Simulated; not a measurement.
C2H3BrN2Si: molecular dynamics

System: C2H3BrN2Si.
Method: RKS revPBE/def2-SVP.

The geometry comes from this level: PBE0-D4/def2-TZVP. Figures and captions count atoms from 1; the log counts them from 0 in places.

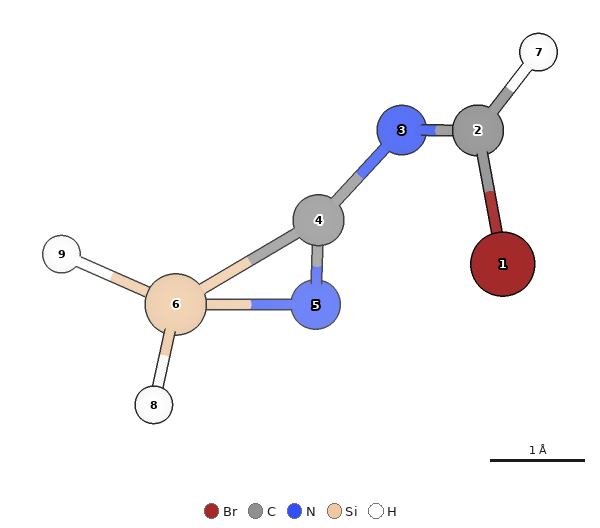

Fig. 1: The structure as given in the input (ball-and-stick view, seen at a tilt; atoms are numbered from 1 in the order of the input). Bond lengths as drawn: Br–C 1.90 Å, C–H 1.08 Å, C–N 1.24 to 1.35 Å, C–Si 1.78 Å, H–Si 1.48 Å and N–Si 1.78 Å.

**Summary**

| quantity | value |
| --- | --- |
| outcome | finished |
| mean temperature over the second half | 475 K |
| trajectory | 30 steps, 30 fs |
| ensemble | nvt_langevin |
| temperature in the input | 700 K |
| time step | 1 fs |
| potential energy (last step) | −83000.7154 eV |
| SCF solution under orbital rotations (last step) | stable |
| largest force (length of the vector) (last step) | 2.092 eV/Å |
| dipole moment (last step) | 2.03 D |
| hardware | 4 threads of Arm Neoverse V2, 23 GiB of memory available, shared host |
| wall time | 36 s (CPU time 2.2 min) |
| peak memory | 0.51 GiB |

**Remarks**

So short a trajectory is not equilibrated. The logged temperature at the start can lie below the typed one, since it is counted over all degrees of freedom. The temperature stays far from the 700 K of the thermostat over the second half: the run isn't equilibrated.

**Input**
```yaml
crystal:
  periodic: [false, false, false]
  atoms:
    - {symbol: Br, position_ang: [0.251363, -2.417169, -1.197248]}
    - {symbol: C, position_ang: [1.510005, -1.003464, -0.986178]}
    - {symbol: N, position_ang: [1.250025, 0.130690, -0.543390]}
    - {symbol: C, position_ang: [0.058136, 0.564517, -0.071641]}
    - {symbol: N, position_ang: [-0.853453, 1.317869, -0.568309]}
    - {symbol: Si, position_ang: [-1.240625, 0.873514, 1.110423]}
    - {symbol: H, position_ang: [2.508234, -1.290493, -1.297314]}
    - {symbol: H, position_ang: [-2.305901, -0.116184, 1.369365]}
    - {symbol: H, position_ang: [-1.089281, 1.894319, 2.167091]}
basis:
  gaussian: {orbitals: def2-SVP}
hamiltonian: {xc: {name: revPBE}}
md: {timestep: 1 fs, n_steps: 30, ensemble: nvt_langevin, temperature: 700, initial_velocities: maxwell_boltzmann, friction: 0.01, seed: 447}
```

Run as:
```bash
dft run in.yaml --threads 4 --pin off --events-out ev --progress --plain --max-ram 10444MiB
```

**What the program printed**
```
Functional definition: revPBE
  name "revPBE"
  cite "Zhang & Yang, Phys. Rev. Lett. 80, 890 (1998) doi:10.1103/PhysRevLett.80.890"
  cite "Perdew, Burke & Ernzerhof, Phys. Rev. Lett. 77, 3865 (1996) doi:10.1103/PhysRevLett.77.3865"
  parameter kappa = 1.245
  parameter beta = 0.06672455060314922
  exchange = pbe_x(kappa = kappa, mu = beta*pi^2/3)
  correlation = pbe_c(beta = beta)
1375 factors; their error is unknown
mean field evaluation 1: about -82989.1227 eV, gradient 6.9e1 eV
mean field evaluation 2: about -82893.2700 eV, gradient 1.9e2 eV
mean field evaluation 4: about -82998.5241 eV, gradient 3.2e1 eV
mean field evaluation 8: about -83001.0653 eV, gradient 3.1e-1 eV
mean field evaluation 16: about -83000.9380 eV, gradient 3.6e-4 eV
mean field -83000.93797495 eV, -3050.2282105229 hartree, gradient 5.8e-5 eV, S^2 0.000000; 0 other end points of the search recorded, 0 dependent functions left out
the calculation of the forces begins
reference -83000.93801940 eV, -3050.2282121564 hartree; 39, 39 occupied and 82, 82 virtual orbitals, 1375 factors
md step     0: t =     0.00 fs  T =   622.2 K  F+E_penalty+E_count = -83000.93797495 eV  E_kin = 0.723856 eV  (30 SCF iters)
these checks for a lower state are left out or cut short: starts, cluster_reference, orbital_swaps, neighbouring_geometries, increment
1375 factors; their error is unknown
mean field -83000.93365767 eV, -3050.2280518658 hartree, gradient 8.7e-6 eV, S^2 0.000000; 0 other end points of the search recorded, 0 dependent functions left out
the calculation of the forces begins
reference -83000.93370206 eV, -3050.2280534970 hartree; 39, 39 occupied and 82, 82 virtual orbitals, 1375 factors
md step     1: t =     1.00 fs  T =   639.5 K  F+E_penalty+E_count = -83000.93365767 eV  E_kin = 0.743962 eV  (33 SCF iters)
[... from here on the SCF iterations and repeated set-up lines of each step are left out, up to the last step ...]
md step     2: t =     2.00 fs  T =   601.9 K  F+E_penalty+E_count = -83000.86731842 eV  E_kin = 0.700229 eV  (34 SCF iters)
md step     3: t =     3.00 fs  T =   546.1 K  F+E_penalty+E_count = -83000.77600160 eV  E_kin = 0.635257 eV  (34 SCF iters)
md step     4: t =     4.00 fs  T =   472.1 K  F+E_penalty+E_count = -83000.69379250 eV  E_kin = 0.549162 eV  (34 SCF iters)
md step     5: t =     5.00 fs  T =   411.1 K  F+E_penalty+E_count = -83000.64722867 eV  E_kin = 0.478210 eV  (32 SCF iters)
md step     6: t =     6.00 fs  T =   380.2 K  F+E_penalty+E_count = -83000.62531969 eV  E_kin = 0.442317 eV  (35 SCF iters)
md step     7: t =     7.00 fs  T =   372.2 K  F+E_penalty+E_count = -83000.59152343 eV  E_kin = 0.432949 eV  (35 SCF iters)
md step     8: t =     8.00 fs  T =   362.5 K  F+E_penalty+E_count = -83000.53765953 eV  E_kin = 0.421734 eV  (35 SCF iters)
md step     9: t =     9.00 fs  T =   344.9 K  F+E_penalty+E_count = -83000.52141685 eV  E_kin = 0.401204 eV  (35 SCF iters)
md step    10: t =    10.00 fs  T =   377.6 K  F+E_penalty+E_count = -83000.56750673 eV  E_kin = 0.439278 eV  (35 SCF iters)
md step    11: t =    11.00 fs  T =   403.6 K  F+E_penalty+E_count = -83000.62660685 eV  E_kin = 0.469543 eV  (34 SCF iters)
md step    12: t =    12.00 fs  T =   417.4 K  F+E_penalty+E_count = -83000.64887611 eV  E_kin = 0.485631 eV  (34 SCF iters)
md step    13: t =    13.00 fs  T =   432.8 K  F+E_penalty+E_count = -83000.63172634 eV  E_kin = 0.503483 eV  (34 SCF iters)
md step    14: t =    14.00 fs  T =   385.6 K  F+E_penalty+E_count = -83000.60212076 eV  E_kin = 0.448564 eV  (34 SCF iters)
md step    15: t =    15.00 fs  T =   418.7 K  F+E_penalty+E_count = -83000.58960704 eV  E_kin = 0.487073 eV  (34 SCF iters)
md step    16: t =    16.00 fs  T =   415.5 K  F+E_penalty+E_count = -83000.60509322 eV  E_kin = 0.483333 eV  (35 SCF iters)
md step    17: t =    17.00 fs  T =   424.8 K  F+E_penalty+E_count = -83000.63203271 eV  E_kin = 0.494242 eV  (33 SCF iters)
md step    18: t =    18.00 fs  T =   432.3 K  F+E_penalty+E_count = -83000.64155461 eV  E_kin = 0.502964 eV  (35 SCF iters)
md step    19: t =    19.00 fs  T =   405.9 K  F+E_penalty+E_count = -83000.62996491 eV  E_kin = 0.472181 eV  (34 SCF iters)
md step    20: t =    20.00 fs  T =   415.5 K  F+E_penalty+E_count = -83000.62702728 eV  E_kin = 0.483323 eV  (34 SCF iters)
md step    21: t =    21.00 fs  T =   416.0 K  F+E_penalty+E_count = -83000.65151438 eV  E_kin = 0.483908 eV  (34 SCF iters)
md step    22: t =    22.00 fs  T =   483.0 K  F+E_penalty+E_count = -83000.68349040 eV  E_kin = 0.561868 eV  (34 SCF iters)
md step    23: t =    23.00 fs  T =   449.1 K  F+E_penalty+E_count = -83000.69546396 eV  E_kin = 0.522467 eV  (34 SCF iters)
md step    24: t =    24.00 fs  T =   422.7 K  F+E_penalty+E_count = -83000.69009194 eV  E_kin = 0.491782 eV  (35 SCF iters)
md step    25: t =    25.00 fs  T =   466.7 K  F+E_penalty+E_count = -83000.68648870 eV  E_kin = 0.542960 eV  (33 SCF iters)
md step    26: t =    26.00 fs  T =   468.3 K  F+E_penalty+E_count = -83000.69458450 eV  E_kin = 0.544767 eV  (34 SCF iters)
md step    27: t =    27.00 fs  T =   537.9 K  F+E_penalty+E_count = -83000.72332698 eV  E_kin = 0.625789 eV  (33 SCF iters)
md step    28: t =    28.00 fs  T =   568.3 K  F+E_penalty+E_count = -83000.75370329 eV  E_kin = 0.661159 eV  (33 SCF iters)
md step    29: t =    29.00 fs  T =   643.1 K  F+E_penalty+E_count = -83000.75200177 eV  E_kin = 0.748099 eV  (34 SCF iters)
these checks for a lower state are left out or cut short: starts, cluster_reference, orbital_swaps, neighbouring_geometries, increment
1375 factors; their error is unknown
mean field -83000.71537384 eV, -3050.2200300832 hartree, gradient 1.2e-5 eV, S^2 0.000000; 0 other end points of the search recorded, 0 dependent functions left out
the calculation of the forces begins
reference -83000.71541825 eV, -3050.2200317151 hartree; 39, 39 occupied and 82, 82 virtual orbitals, 1375 factors
1375 factors; their error is unknown
mean field evaluation 256: about -82897.7008 eV, gradient 1.8e2 eV
mean field -83000.71537384 eV, -3050.2200300832 hartree, gradient 2.3e-5 eV, S^2 0.000000; 1 other end points of the search recorded, 0 dependent functions left out
the calculation of the forces begins
reference -83000.71541825 eV, -3050.2200317151 hartree; 39, 39 occupied and 82, 82 virtual orbitals, 1375 factors
md step    30: t =    30.00 fs  T =   628.0 K  F+E_penalty+E_count = -83000.71537384 eV  E_kin = 0.730607 eV  (34 SCF iters)
```

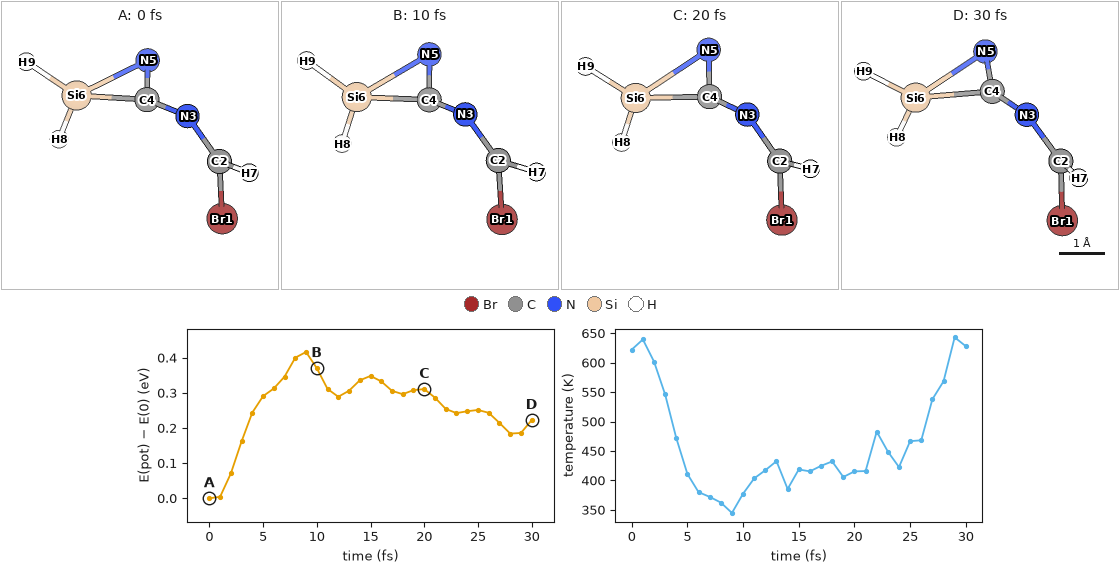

Fig. 2: Frames of the molecular dynamics (ball-and-stick, seen at a tilt) above the curves, on which the letters mark them. The trajectory kept here has 31 frames over 30 fs. The temperature starts at 622 K, ranges from 345 to 643 K and averages 475 K over the second half. The potential energy ends 0.223 eV above its first value. After an unweighted best fit of the last frame on the first, the root-mean-square displacement is 0.16 Å, and C4 has moved furthest (0.25 Å).

```
Total energy: -83000.71541825 eV, -3050.2200317151 hartree
Atom 0 at     0.303503    -2.442265    -1.206798 Å, force     0.427894     0.488434    -0.188360 eV/Å
Atom 1 at     1.576310    -0.964745    -0.900973 Å, force    -1.611203     0.593833     1.194970 eV/Å
Atom 2 at     1.245229     0.182314    -0.416669 Å, force    -0.629660     0.178665    -1.323188 eV/Å
Atom 3 at     0.016454     0.712193    -0.184565 Å, force    -0.643743    -1.013098     1.621570 eV/Å
Atom 4 at    -0.939595     1.505972    -0.571941 Å, force     0.370778    -0.151094     0.055776 eV/Å
Atom 5 at    -1.393012     0.770869     1.095782 Å, force     1.276331     0.550299    -0.832748 eV/Å
Atom 6 at     2.595217    -1.293987    -0.847547 Å, force     1.054934    -0.450929    -0.250311 eV/Å
Atom 7 at    -2.526245    -0.150480     1.255129 Å, force    -0.311054    -0.407962    -0.281135 eV/Å
Atom 8 at    -1.221028     1.629277     2.298920 Å, force     0.065722     0.211852     0.003426 eV/Å
Dipole moment:     0.105146    -0.289816     0.288886 e Å
```

**Trajectory as extended XYZ (Å, eV, eV/Å), 11 of the 31 frames kept, from step=0 to step=30**
```
9
Properties=species:S:1:pos:R:3:forces:R:3 step=0 time_fs=0.0 energy=-83000.93797 temperature=622.2
Br    0.2514   -2.4172   -1.1972   -0.3504  -0.5320  -0.1194
C     1.5100   -1.0035   -0.9862    0.2774  -1.0321  -0.4077
N     1.2500    0.1307   -0.5434   -0.0522   1.2783   0.5198
C     0.0581    0.5645   -0.0716    1.0154  -0.4131   0.0911
N    -0.8535    1.3179   -0.5683   -0.7851   1.0056  -1.2962
Si   -1.2406    0.8735    1.1104   -0.5347  -0.1130   1.1141
H     2.5082   -1.2905   -1.2973    0.6513  -0.2133  -0.2014
H    -2.3059   -0.1162    1.3694   -0.2580  -0.2339   0.0552
H    -1.0893    1.8943    2.1671    0.0364   0.2536   0.2445
9
Properties=species:S:1:pos:R:3:forces:R:3 step=3 time_fs=3.0 energy=-83000.77600 temperature=546.1
Br    0.2554   -2.4214   -1.1963   -0.2378  -0.2939   0.0152
C     1.5213   -0.9865   -0.9585    1.5916  -1.2311  -1.5053
N     1.2144    0.1561   -0.5240    2.5889  -0.9087  -0.8570
C     0.0446    0.5451   -0.1026   -1.0103   0.7786   1.0779
N    -0.8386    1.3510   -0.5821   -0.9676   0.6528  -0.6750
Si   -1.2409    0.8562    1.1097   -0.4192   0.1280   0.5674
H     2.5289   -1.3368   -1.4425   -1.3219   0.9783   1.1680
H    -2.2961   -0.1521    1.3518   -0.2511  -0.1546   0.0647
H    -1.0933    1.9024    2.1573    0.0275   0.0506   0.1441
9
Properties=species:S:1:pos:R:3:forces:R:3 step=6 time_fs=6.0 energy=-83000.62532 temperature=380.2
Br    0.2598   -2.4267   -1.1942   -0.1432  -0.1291   0.0890
C     1.5453   -0.9707   -0.9419   -0.2587  -0.5314  -1.0439
N     1.1959    0.1744   -0.5062    4.0575  -2.1225  -1.6253
C     0.0226    0.5356   -0.1249   -1.7445   1.3212   1.3644
N    -0.8257    1.3877   -0.5965   -1.1316   0.2861  -0.1413
Si   -1.2416    0.8426    1.1110   -0.6653   0.3170   0.4049
H     2.4542   -1.3466   -1.4942   -0.0865   0.9830   1.0055
H    -2.2906   -0.2087    1.3367   -0.0100   0.1937   0.0378
H    -1.1013    1.9309    2.1515   -0.0176  -0.3180  -0.0911
9
Properties=species:S:1:pos:R:3:forces:R:3 step=9 time_fs=9.0 energy=-83000.52142 temperature=344.9
Br    0.2634   -2.4300   -1.1904   -0.0205  -0.0485   0.1029
C     1.5676   -0.9594   -0.9285   -3.3151   0.7202   0.5988
N     1.1994    0.1834   -0.4930    3.2649  -1.9800  -1.4739
C    -0.0077    0.5390   -0.1339   -0.5529   1.1060   0.8205
N    -0.8170    1.4268   -0.6140   -1.1040  -0.1143   0.3520
Si   -1.2501    0.8301    1.1127   -0.7403   0.5742   0.2315
H     2.3849   -1.3083   -1.4731    2.5693  -0.0535  -0.5104
H    -2.2808   -0.2390    1.3225   -0.0809   0.2134   0.0416
H    -1.1151    1.9227    2.1589   -0.0205  -0.4174  -0.1630
9
Properties=species:S:1:pos:R:3:forces:R:3 step=12 time_fs=12.0 energy=-83000.64888 temperature=417.4
Br    0.2669   -2.4320   -1.1872    0.1111   0.0523   0.1005
C     1.5720   -0.9473   -0.9111   -0.5280  -1.1130  -1.3023
N     1.2237    0.1821   -0.4836    0.9336  -0.2688  -0.6033
C    -0.0383    0.5487   -0.1389    0.9302   1.0055   0.0147
N    -0.8198    1.4663   -0.6319   -0.5841  -0.8009   0.8650
Si   -1.2646    0.8200    1.1139   -0.8224   0.4175  -0.1291
H     2.4728   -1.2877   -1.4834    0.0871   0.6485   0.9642
H    -2.2880   -0.2581    1.3012   -0.1271   0.2268   0.0444
H    -1.1252    1.8770    2.1664   -0.0004  -0.1678   0.0458
9
Properties=species:S:1:pos:R:3:forces:R:3 step=15 time_fs=15.0 energy=-83000.58961 temperature=418.7
Br    0.2722   -2.4344   -1.1857    0.2671   0.1633   0.0660
C     1.5729   -0.9439   -0.9029    1.1590  -2.0745  -2.0774
N     1.2588    0.1793   -0.4782   -1.1659   1.3108   0.1361
C    -0.0593    0.5633   -0.1435    1.7250   1.1414  -0.6133
N    -0.8324    1.5023   -0.6443    0.0968  -1.5942   1.3588
Si   -1.2833    0.8082    1.1163   -0.4951   0.5426  -0.5426
H     2.5643   -1.2332   -1.4470   -1.1926   0.5118   1.3586
H    -2.2901   -0.2599    1.2821   -0.3985  -0.0324   0.0833
H    -1.1323    1.8335    2.1764    0.0042   0.0312   0.2305
9
Properties=species:S:1:pos:R:3:forces:R:3 step=18 time_fs=18.0 energy=-83000.64155 temperature=432.3
Br    0.2782   -2.4371   -1.1876    0.4167   0.2581  -0.0090
C     1.5805   -0.9587   -0.9073   -0.4414  -0.5246  -0.5692
N     1.2884    0.1817   -0.4710   -2.0802   0.9903  -0.0566
C    -0.0708    0.5821   -0.1548    1.9030   1.0606  -0.6992
N    -0.8549    1.5277   -0.6466    0.5604  -1.9827   1.5594
Si   -1.3052    0.7960    1.1160   -0.1628   0.6571  -0.7330
H     2.5716   -1.1793   -1.3259    0.2700  -0.3559   0.2774
H    -2.3234   -0.2538    1.2722   -0.4580  -0.1396   0.0508
H    -1.1392    1.7897    2.2061   -0.0077   0.0367   0.1792
9
Properties=species:S:1:pos:R:3:forces:R:3 step=21 time_fs=21.0 energy=-83000.65151 temperature=416.0
Br    0.2855   -2.4393   -1.1933    0.5338   0.3667  -0.0942
C     1.5860   -0.9711   -0.9173   -1.6163   1.0303   0.7225
N     1.3011    0.1881   -0.4561   -2.1848   0.0253  -0.6995
C    -0.0705    0.6109   -0.1642    1.8234   0.5206  -0.3142
N    -0.8796    1.5372   -0.6378    0.6517  -1.7256   1.3584
Si   -1.3272    0.7887    1.1147   -0.1043   0.3376  -0.8993
H     2.6013   -1.1759   -1.1901    1.0861  -0.7278  -0.2337
H    -2.3842   -0.2510    1.2519   -0.1748   0.0664  -0.0235
H    -1.1535    1.7453    2.2327   -0.0150   0.1066   0.1835
9
Properties=species:S:1:pos:R:3:forces:R:3 step=24 time_fs=24.0 energy=-83000.69009 temperature=422.7
Br    0.2922   -2.4414   -1.1975    0.5210   0.4459  -0.1583
C     1.5816   -0.9747   -0.9220    0.4991   0.9934   1.0037
N     1.2971    0.1920   -0.4374   -1.8675  -0.4634  -1.2822
C    -0.0527    0.6476   -0.1760    1.3830  -0.2642   0.4830
N    -0.9027    1.5337   -0.6243    0.5189  -1.0975   0.9307
Si   -1.3471    0.7840    1.1117    0.0114   0.1482  -0.7736
H     2.6853   -1.2382   -1.0722   -1.2476  -0.0573   0.0577
H    -2.4577   -0.2429    1.2394    0.2439   0.3445  -0.1261
H    -1.1641    1.7097    2.2796   -0.0622  -0.0496  -0.1348
9
Properties=species:S:1:pos:R:3:forces:R:3 step=27 time_fs=27.0 energy=-83000.72333 temperature=537.9
Br    0.2992   -2.4410   -1.2016    0.4829   0.4729  -0.1875
C     1.5783   -0.9711   -0.9161    0.5704   0.6990   1.3062
N     1.2782    0.1903   -0.4254   -1.4324  -0.2465  -1.4359
C    -0.0231    0.6830   -0.1830    0.7445  -1.0222   1.2506
N    -0.9226    1.5184   -0.6012    0.2571  -0.4004   0.4100
Si   -1.3698    0.7761    1.1084    0.5047   0.2083  -0.7870
H     2.6851   -1.2713   -0.9624   -1.3162   0.0996  -0.1462
H    -2.5119   -0.2049    1.2447    0.2351   0.1864  -0.2216
H    -1.1840    1.6725    2.3001   -0.0461   0.0029  -0.1885
9
Properties=species:S:1:pos:R:3:forces:R:3 step=30 time_fs=30.0 energy=-83000.71537 temperature=628.0
Br    0.3035   -2.4423   -1.2068    0.4279   0.4884  -0.1884
C     1.5763   -0.9647   -0.9010   -1.6112   0.5938   1.1950
N     1.2452    0.1823   -0.4167   -0.6297   0.1787  -1.3232
C     0.0165    0.7122   -0.1846   -0.6437  -1.0131   1.6216
N    -0.9396    1.5060   -0.5719    0.3708  -0.1511   0.0558
Si   -1.3930    0.7709    1.0958    1.2763   0.5503  -0.8327
H     2.5952   -1.2940   -0.8475    1.0549  -0.4509  -0.2503
H    -2.5262   -0.1505    1.2551   -0.3111  -0.4080  -0.2811
H    -1.2210    1.6293    2.2989    0.0657   0.2119   0.0034
```
